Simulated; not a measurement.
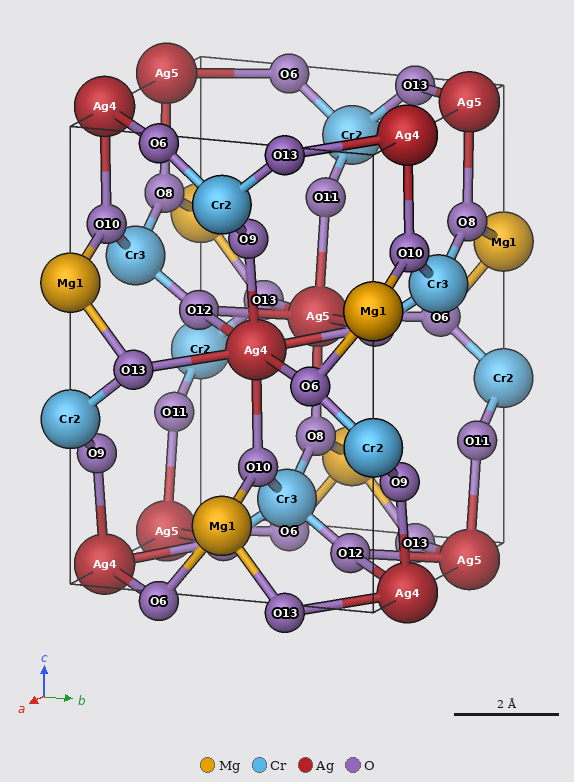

*The structure (ball-and-stick view of the cell 2 times as large as that of the calculation, set on its symmetry axes, seen slightly off an axis; atoms are numbered from 1 in the order of the input).*

Field-gradient calculation of MgCr₂Ag₂O₈

MgCr₂Ag₂O₈ (Amm2, 13 atoms in the cell), computed with DFT, PBE, plane waves, PAW, no spin polarisation.

The structure derives from a Materials Project entry. Figures and captions count atoms from 1; the log counts them from 0 in places.

**Output**
```
Ag: output.efg is read without spin–orbit coupling, which moves field gradients at and beside such atoms by some per cent and up to a factor of two; PAW files take it under magnetization.noncollinear and magnetization.spin_orbit
Engine: dft, x86_64-unknown-linux-gnu
Pseudopotentials: kind: paw
Pseudopotential: Mg, paw, valence charge 10, recommended cutoff 420 eV (normal), Mg.paw
Pseudopotential: Cr, paw, valence charge 14, recommended cutoff 420 eV (normal), Cr.paw
Pseudopotential: Ag, paw, valence charge 19, recommended cutoff 420 eV (normal), Ag.paw
Pseudopotential: O, paw, valence charge 6, recommended cutoff 420 eV (normal), O.paw
Functional definition: PBE
  parameter kappa = 0.804
  parameter beta = 0.06672455060314922
  exchange = pbe_x(kappa = kappa, mu = beta*pi^2/3)
  correlation = pbe_c(beta = beta)
Crystal: 13 atoms, lattice volume = 189.058 Å³
Basis set: ecut = 420 eV, 3701 PW (Γ), exchange–correlation on 90×80×80 points (8 copies of the dense FFT grid, shifted against one another)
Bands: 75, of which v1, the nominal top of the filled ones, is band 62 counted from 1 (61 counted from 0)
Symmetry: 4 space group operations
Space group: Amm2 (ITA 38), of the structure as read, at distance tolerance 5.7e-5 Å
k-points: 27 of 100 (time reversal used)
Non-local potential: Mg, projectors of the file, l = 0: 3, l = 1: 2, l = 2: 1
Non-local potential: Cr, projectors of the file, l = 0: 3, l = 1: 2, l = 2: 3, l = 3: 1
Non-local potential: Ag, projectors of the file, l = 0: 3, l = 1: 2, l = 2: 2, l = 3: 1
Non-local potential: O, projectors of the file, l = 0: 2, l = 1: 2, l = 2: 1
PAW form: soft (Blöchl's): semilocal exchange-correlation on the pseudo side does not see the compensation charge
PAW one-centre angular grid: Mg, 110 points (default); XC on 64 Gauss nodes
PAW one-centre angular grid: Cr, 590 points (default); XC on 64 Gauss nodes
PAW one-centre angular grid: Ag, 590 points (default); XC on 64 Gauss nodes
PAW one-centre angular grid: O, 110 points (default); XC on 64 Gauss nodes
Initial density: superposition of atomic densities (neutral atoms: chi_scale 0, normalization atom), corrected by the library's trained network
Initial wavefunctions: pseudopotential atomic-orbital guess
Functional: x = pbe(κ = 0.804, μ = 0.2195149727645171), c = pbe(β = 0.06672455060314922)
SCF iter   1: F=—  HF=-28399.652133 eV  |F-HF|=—  |Δ(HF+E_count)|=         —  Δρ=4.47e-3  dr2=3.19e-2  ethr=1.77e-3  ⟨swp⟩=6.0  Hψ=8274  notcnv=0
preconditioner: auto → Resta (q_TF=auto, 2.543 Å⁻¹)  ε∞=8.5  [insulator: Δε(μ)=1.301 eV  Ē_g=9.017 eV  σ=0.020 eV  W_gap=1.00  n_scr=56 (ndim 8)  ℏωp=24.8 eV  f_vac=0.154  D(μ)=0.00/eV (n_scr^D=0)  ε∞_Penn≈8.5]
SCF iter   2: F=—  HF=-28399.655336 eV  |F-HF|=—  |Δ(HF+E_count)|=   3.20e-3  Δρ=5.23e-3  dr2=5.20e-2  ethr=2.57e-5  ⟨swp⟩=5.3  Hψ=5283  notcnv=0  defer=15
SCF iter   3: F=—  HF=-28399.651583 eV  |F-HF|=—  |Δ(HF+E_count)|=   3.75e-3  Δρ=2.42e-3  dr2=1.15e-2  ethr=2.57e-5  ⟨swp⟩=4.1  Hψ=4489  notcnv=0  defer=3
SCF iter   4: F=—  HF=-28399.650991 eV  |F-HF|=—  |Δ(HF+E_count)|=   5.92e-4  Δρ=8.46e-4  dr2=1.17e-3  ethr=9.31e-6  ⟨swp⟩=3.1  Hψ=4072  notcnv=0  defer=3
SCF iter   5: F=—  HF=-28399.651055 eV  |F-HF|=—  |Δ(HF+E_count)|=   6.46e-5  Δρ=3.67e-4  dr2=3.00e-4  ethr=9.45e-7  ⟨swp⟩=2.5  Hψ=3869  notcnv=0  defer=3
SCF iter   6: F=—  HF=-28399.651075 eV  |F-HF|=—  |Δ(HF+E_count)|=   1.95e-5  Δρ=3.08e-4  dr2=2.28e-4  ethr=2.42e-7  ⟨swp⟩=3.1  Hψ=3802  notcnv=0  defer=3
SCF iter   7: F=—  HF=-28399.651075 eV  |F-HF|=—  |Δ(HF+E_count)|=   8.05e-7  Δρ=1.32e-4  dr2=4.31e-5  ethr=1.83e-7  ⟨swp⟩=2.1  Hψ=3708  notcnv=0  defer=3
SCF iter   8: F=—  HF=-28399.651185 eV  |F-HF|=—  |Δ(HF+E_count)|=   1.10e-4  Δρ=4.29e-5  dr2=4.43e-6  ethr=3.48e-8  ⟨swp⟩=3.1  Hψ=3770  notcnv=0  defer=3
SCF iter   9: F=—  HF=-28399.651187 eV  |F-HF|=—  |Δ(HF+E_count)|=   1.61e-6  Δρ=3.59e-5  dr2=2.82e-6  ethr=3.57e-9  ⟨swp⟩=3.1  Hψ=4569  notcnv=0  defer=3
iter 10 solved again at ethr=6.19e-11 eV; its pass at ethr=2.27e-9 eV (dr2=7.68e-8 eV) is discarded
SCF iter  10: F=-28399.651187 eV  HF=-28399.651187 eV  |F-HF|=5.66e-8  |Δ(HF+E_count)|=   1.26e-7  Δρ=6.28e-6  dr2=7.59e-8  ethr=6.19e-11  ⟨swp⟩=3.6  Hψ=8235  notcnv=0  defer=1
the search or the solves at the SCF's close may have found levels that the self-consistency loop had missed (the run counts none). By its estimate they hold under 1e-12 electrons; where the run keeps them, the occupations were computed again with them
SCF 1 converged in 10 iterations: F = -28399.651187 eV  dr2 = 7.59e-8
  Residual-converged pass: ⟨swp⟩=2.9  Hψ=3793  notcnv=0  max |occ|·‖R‖ = 6.5e-6 eV (tolerance 6.7e-6 eV)  dr2=7.59e-8  dr2_onsite=1.59e-8  max |Δocc| = 1.6e-20
  greatest PAW one-centre occupation: 1.000 electrons in one spin orbital (limit 2), on the Cr atom at site 1 (counted from 0), in its partial waves of l = 0
```

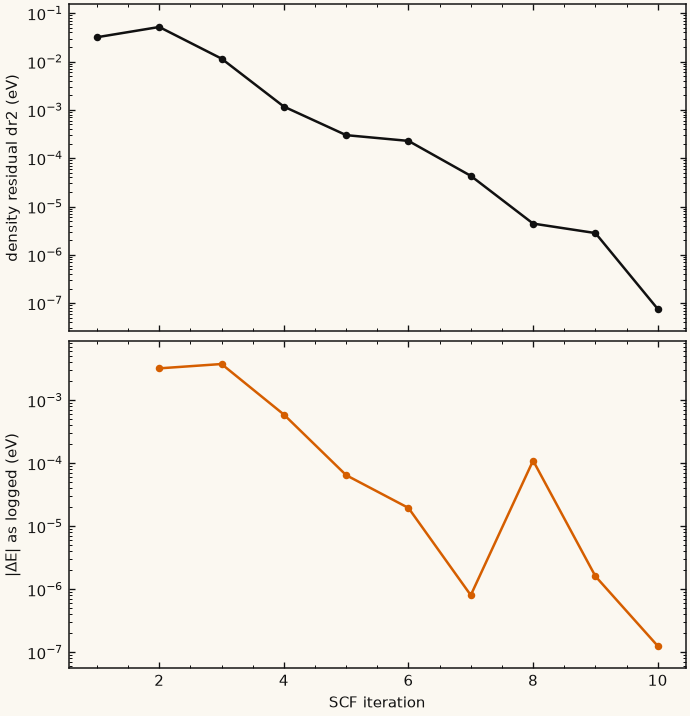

*Convergence of the self-consistent field: density residual dr2 and size of the energy change against the SCF iteration.*

The residual falls almost steadily, with no more than small rises.

```
SCF converged after 10 iterations
Free energy (F): -28399.651187 eV
Harris-Foulkes:  -28399.651187 eV  (|F-HF|=5.66e-8)
Internal energy: -28399.651187 eV  (E = F + TS)
E sigma→0 (E₀):  -28399.651187 eV
Fermi energy:    6.444656 eV
--- Per-component energies (eV) ---
  E_band       = -1969.422114
  E_kinetic    = 3195.992034
  E_local      = -15563.387911  (includes V_loc(G=0)·N_el)
  E_nonlocal   = 797.814206
  E_hartree    = 6405.794697
  E_xc         = -1257.570406
  E_vxc        = -1601.508842  (∫ρ·V_xc dr)
  E_paw        = -11747.256551  (= ΣΔE_a)
  E_vpaw       = -1609.939967  (= ΣTr[D̂ρ^β])
  E_aug_tail   = 0.020556  (compensation charges beyond the density's cutoff)
  E_ewald      = -10231.057812
  E_smearing   = -0.000000  (= −TS)
  E_closure    = 0.000000  (closes the sum)
  Σ components = -28399.651187   (vs F -28399.651187, Δ=0.00e0)
--- Forces (eV/Å), atoms counted from 1 ---
  atom   1  Mg     0.00000000     0.00000000    -0.04742420
  atom   2  Cr     0.00000000     0.00000000    -0.10128567
  atom   3  Cr     0.00000000     0.00000000    -0.25644313
  atom   4  Ag    -0.00231563     0.00000000     0.01338552
  atom   5  Ag     0.00231563     0.00000000     0.01338552
  atom   6  O      0.00000000     0.28914621    -0.27792707
  atom   7  O     -0.00000000     0.43141797     0.35152681
  atom   8  O      0.30404527     0.00000000    -0.16523047
  atom   9  O      0.45408995     0.00000000     0.28086493
  atom  10  O     -0.30404527     0.00000000    -0.16523047
  atom  11  O     -0.45408995     0.00000000     0.28086493
  atom  12  O     -0.00000000    -0.43141797     0.35152681
  atom  13  O      0.00000000    -0.28914621    -0.27792707
  max |Σ_I F_I| component: 8.64e-5 eV/Å
--- Stress (GPa, compression-positive) ---
       -2.108373       0.000000       0.000000
        0.000000      -1.710113       0.000000
        0.000000       0.000000      -2.220093
  P = ⅓ Tr σ = -2.0129 GPa (-20.129 kbar)
--- PAW observables at the nuclei: V_zz in 10²¹ V/m², potentials from the cell's mean, atoms counted from 1 ---
  atom   1  Mg V_zz =    -2.503031   η = 0.5897   by run symmetry: allowed   C_q = -12.0683 MHz
            electrostatic potential = -1100.715202 V   contact ρ = none
  atom   2  Cr V_zz =    +4.229290   η = 0.1329   by run symmetry: allowed   C_q = -15.3396 MHz
            electrostatic potential = -2852.622919 V   contact ρ = none
  atom   3  Cr V_zz =    +2.372895   η = 0.3667   by run symmetry: allowed   C_q = -8.6065 MHz
            electrostatic potential = -2852.565463 V   contact ρ = none
  atom   4  Ag V_zz =    -2.974780   η = 0.8997   by run symmetry: allowed
            electrostatic potential = -7473.006202 V   contact ρ = none
  atom   5  Ag V_zz =    -2.974780   η = 0.8997   by run symmetry: allowed
            electrostatic potential = -7473.006202 V   contact ρ = none
  atom   6  O  V_zz =    +3.928380   η = 0.8644   by run symmetry: allowed   C_q = -2.4298 MHz
            electrostatic potential = -620.451581 V   contact ρ = none
  atom   7  O  V_zz =    -4.407138   η = 0.8498   by run symmetry: allowed   C_q = +2.7259 MHz
            electrostatic potential = -620.479720 V   contact ρ = none
  atom   8  O  V_zz =    -5.530789   η = 0.8936   by run symmetry: allowed   C_q = +3.4209 MHz
            electrostatic potential = -620.577450 V   contact ρ = none
  atom   9  O  V_zz =    -2.779608   η = 0.9657   by run symmetry: allowed   C_q = +1.7192 MHz
            electrostatic potential = -620.539541 V   contact ρ = none
  atom  10  O  V_zz =    -5.530789   η = 0.8936   by run symmetry: allowed   C_q = +3.4209 MHz
            electrostatic potential = -620.577450 V   contact ρ = none
  atom  11  O  V_zz =    -2.779608   η = 0.9657   by run symmetry: allowed   C_q = +1.7192 MHz
            electrostatic potential = -620.539541 V   contact ρ = none
  atom  12  O  V_zz =    -4.407138   η = 0.8498   by run symmetry: allowed   C_q = +2.7259 MHz
            electrostatic potential = -620.479720 V   contact ρ = none
  atom  13  O  V_zz =    +3.928380   η = 0.8644   by run symmetry: allowed   C_q = -2.4298 MHz
            electrostatic potential = -620.451581 V   contact ρ = none
--- Band table (eV; the first three rows and the last of 27) ---
  k-point 0: bands = ["-83.6343", "-83.6331", "-68.6876", "-67.1148", "-67.0946", "-47.1991", "-47.1756", "-47.1570", "-47.1552", "-47.1461", "-47.1440", "-38.5953", "-38.5085", "-38.4989", "-38.4918", "-38.4765", "-38.4449", "-35.4801", "-35.4657", "-35.3950", "-12.1882", "-11.7834", "-11.5678", "-11.5156", "-11.4249", "-11.3510", "-11.3244", "-11.2399", "0.5827", "0.7014", "0.8299", "0.8714", "1.1471", "1.1663", "1.3231", "1.3721", "1.3884", "1.5642", "1.6808", "1.7819", "1.7853", "1.9284", "2.4650", "2.6517", "3.0731", "3.1595", "3.2301", "3.3380", "3.6365", "3.6900", "3.8063", "3.9241", "4.0390", "4.1377", "4.1905", "4.3983", "4.6357", "4.7240", "4.7658", "5.1957", "5.1995", "5.5578", "7.0636", "7.6549", "7.6699", "7.8317", "8.6123", "8.7450", "8.9242", "8.9838", "9.3609", "9.4759", "9.5075", "12.4505", "12.8613"]
  k-point 1: bands = ["-83.6343", "-83.6331", "-68.6876", "-67.1148", "-67.0946", "-47.1991", "-47.1756", "-47.1570", "-47.1552", "-47.1461", "-47.1440", "-38.5953", "-38.5085", "-38.4989", "-38.4918", "-38.4765", "-38.4449", "-35.4801", "-35.4657", "-35.3950", "-12.1489", "-11.7989", "-11.5783", "-11.5077", "-11.4305", "-11.3609", "-11.3237", "-11.2481", "0.5510", "0.7359", "0.7854", "0.9008", "0.9842", "1.1461", "1.2028", "1.3793", "1.3808", "1.6980", "1.7246", "1.7771", "1.9466", "2.0838", "2.3662", "2.6814", "2.8226", "3.0937", "3.2955", "3.5076", "3.5245", "3.6749", "3.7465", "3.9156", "3.9206", "4.2560", "4.2992", "4.4528", "4.6169", "4.7561", "4.8371", "5.1718", "5.1908", "5.6277", "7.1364", "7.6042", "7.6113", "7.7853", "8.3780", "8.6462", "8.9310", "9.1644", "9.3232", "9.5235", "9.8096", "12.4681", "12.8790"]
  k-point 2: bands = ["-83.6343", "-83.6331", "-68.6876", "-67.1148", "-67.0946", "-47.1991", "-47.1756", "-47.1570", "-47.1552", "-47.1461", "-47.1440", "-38.5953", "-38.5085", "-38.4989", "-38.4918", "-38.4765", "-38.4449", "-35.4801", "-35.4658", "-35.3950", "-12.0642", "-11.8440", "-11.6018", "-11.4937", "-11.4365", "-11.3750", "-11.3219", "-11.2625", "0.4991", "0.6713", "0.8407", "0.8625", "0.9997", "1.0315", "1.1453", "1.2741", "1.3884", "1.5738", "1.8544", "1.9554", "2.2372", "2.2381", "2.5163", "2.5321", "2.7255", "3.0004", "3.0676", "3.3158", "3.3164", "3.7832", "3.8400", "3.9810", "4.0593", "4.3054", "4.3423", "4.4227", "4.6116", "4.7986", "4.8454", "5.2062", "5.2945", "5.7254", "7.2468", "7.5154", "7.5336", "7.6796", "8.2054", "8.7017", "8.9188", "8.9589", "9.2911", "9.5984", "10.6450", "11.8563", "12.7466"]
  k-point 26: bands = ["-83.6341", "-83.6333", "-68.6876", "-67.1148", "-67.0946", "-47.1939", "-47.1808", "-47.1566", "-47.1556", "-47.1456", "-47.1444", "-38.5953", "-38.5085", "-38.4989", "-38.4918", "-38.4765", "-38.4448", "-35.4801", "-35.4658", "-35.3952", "-11.9555", "-11.8468", "-11.5893", "-11.5584", "-11.4434", "-11.3969", "-11.3487", "-11.2611", "0.3652", "0.5962", "0.6996", "0.8814", "0.9257", "0.9620", "1.2010", "1.4468", "1.4497", "1.4950", "1.7283", "1.8286", "2.1896", "2.3158", "2.7289", "2.7438", "2.9787", "3.0069", "3.2912", "3.3808", "3.4001", "3.6073", "3.8446", "3.9329", "4.0849", "4.1211", "4.2451", "4.2945", "4.4635", "4.6537", "5.2334", "5.2623", "5.4452", "5.6082", "7.2585", "7.2968", "7.4974", "7.5497", "8.3284", "8.6308", "8.8736", "9.1222", "9.2507", "9.6048", "11.4515", "11.5096", "12.4887"]
--- Löwdin populations: 13 sites ---
  site symbol       q [e]
     0     Mg      8.3646
     1     Cr     12.7426
     2     Cr     12.6828
     3     Ag     18.1811
     4     Ag     18.1811
     5      O      6.7849
     6      O      6.5367
     7      O      6.8025
     8      O      6.5160
     9      O      6.8025
    10      O      6.5160
    11      O      6.5367
    12      O      6.7849
  spilling = 0.004578 (of n_electrons = 124.000000)
```

**File populations.tsv**
```
# site	symbol	l	j	q
# orbitals = lowdin
# n_electrons = 124.000000
# spilling = 0.004578
0	Mg	0_2S	-	1.996647
0	Mg	0_3S	-	0.368183
0	Mg	1_2P	-	5.999745
1	Cr	0_3S	-	1.992033
1	Cr	0_4S	-	0.341445
1	Cr	1_3P	-	5.967704
1	Cr	2_3D	-	4.441373
2	Cr	0_3S	-	1.992700
2	Cr	0_4S	-	0.330386
2	Cr	1_3P	-	5.967964
2	Cr	2_3D	-	4.391757
3	Ag	0_4S	-	1.995931
3	Ag	0_5S	-	0.378893
3	Ag	1_4P	-	5.996957
3	Ag	2_4D	-	9.809306
4	Ag	0_4S	-	1.995931
4	Ag	0_5S	-	0.378893
4	Ag	1_4P	-	5.996957
4	Ag	2_4D	-	9.809306
5	O	0_2S	-	1.840467
5	O	1_2P	-	4.944422
6	O	0_2S	-	1.846052
6	O	1_2P	-	4.690651
7	O	0_2S	-	1.822350
7	O	1_2P	-	4.980150
8	O	0_2S	-	1.849467
8	O	1_2P	-	4.666544
9	O	0_2S	-	1.822350
9	O	1_2P	-	4.980150
10	O	0_2S	-	1.849467
10	O	1_2P	-	4.666544
11	O	0_2S	-	1.846052
11	O	1_2P	-	4.690651
12	O	0_2S	-	1.840467
12	O	1_2P	-	4.944422
```

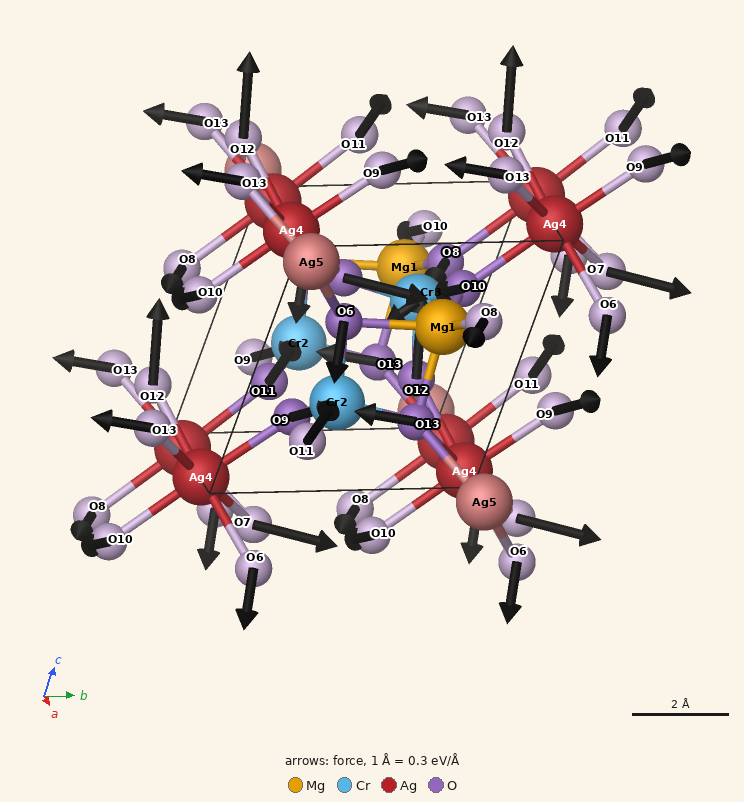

*Forces on the atoms as black arrows (ball-and-stick view of the cell of the calculation, seen at an oblique angle; neighbours outside the cell are drawn fainter; atoms are numbered from 1 in the order of the input); the smallest are left out.*

The largest act on O7, O12 (0.56 eV/Å); O9, O11 (0.53 eV/Å); O6, O13 (0.40 eV/Å); O8, O10 (0.35 eV/Å), among others. The geometry is not a stationary point of this energy.

The run was set up as follows.

**Input file**
```yaml
crystal:
  lattice:
    - [6.520167, 0.0, 0.0]
    - [0.0, 3.184277, 4.552971]
    - [0.0, -3.184277, 4.552971]
  atoms:
    - { symbol: Mg, position: [0.0, 0.658422, 0.658422] }
    - { symbol: Cr, position: [0.0, 0.360196, 0.360196] }
    - { symbol: Cr, position: [0.5, 0.641689, 0.641689] }
    - { symbol: Ag, position: [0.738158, 0.003594, 0.003594] }
    - { symbol: Ag, position: [0.261842, 0.003594, 0.003594] }
    - { symbol: O, position: [0.0, 0.273312, 0.689216] }
    - { symbol: O, position: [0.5, 0.326401, 0.745173] }
    - { symbol: O, position: [0.27804, 0.744595, 0.744595] }
    - { symbol: O, position: [0.796926, 0.254607, 0.254607] }
    - { symbol: O, position: [0.72196, 0.744595, 0.744595] }
    - { symbol: O, position: [0.203074, 0.254607, 0.254607] }
    - { symbol: O, position: [0.5, 0.745173, 0.326401] }
    - { symbol: O, position: [0.0, 0.689216, 0.273312] }
kpoints:
  mp_grid: { grid: [4, 5, 5] }
scf:
  occupations: { method: fermi_dirac, width: 0.02 }
  eigensolver: { kind: davidson }
  lower_state_search: standard
hamiltonian:
  xc: pbe
  pseudopotentials: { kind: paw, frozen_core: stored }
output:
  forces: true
  stress: true
  populations: true
  efg: { quadrupole_moments_barn: { Mg: 0.1994, Cr: -0.15, O: -0.02558 } }
basis:
  precision: f64
```

Launch command:
```bash
dft run input.yaml --threads 1 --pin off --max-ram 3072MiB --backend cpu --events-out ev --progress --plain --runs-dir out
```

**Key numbers**

| quantity | value |
| --- | --- |
| outcome | converged |
| space group (tolerance 0.01 Å) | Amm2 (38) |
| electrons treated | 124 |
| free energy | −28399.6512 eV |
| Fermi energy | 6.445 eV |
| gap on the k-point mesh | 1.25 eV |
| pressure | −2.01 GPa |
| field gradient V_zz (10²¹ V/m²) | Mg −2.50, Cr 4.23, Cr 2.37, Ag −2.97, Ag −2.97, O 3.93, O −4.41, O −5.53 (the first 8 of 13 sites) |
| largest force (length of the vector), held atoms and coordinates included | 0.557 eV/Å |
| hardware | 1 thread of Intel Xeon (Granite Rapids), 64 GiB of memory available, shared host |
| wall time | 57 s |
| peak memory | 0.58 GiB |

Settings chosen away from the usual ones: scf.eigensolver.kind = "davidson", basis.precision = "f64", scf.lower_state_search = "standard". The program warns: the field gradients leave out spin–orbit coupling.
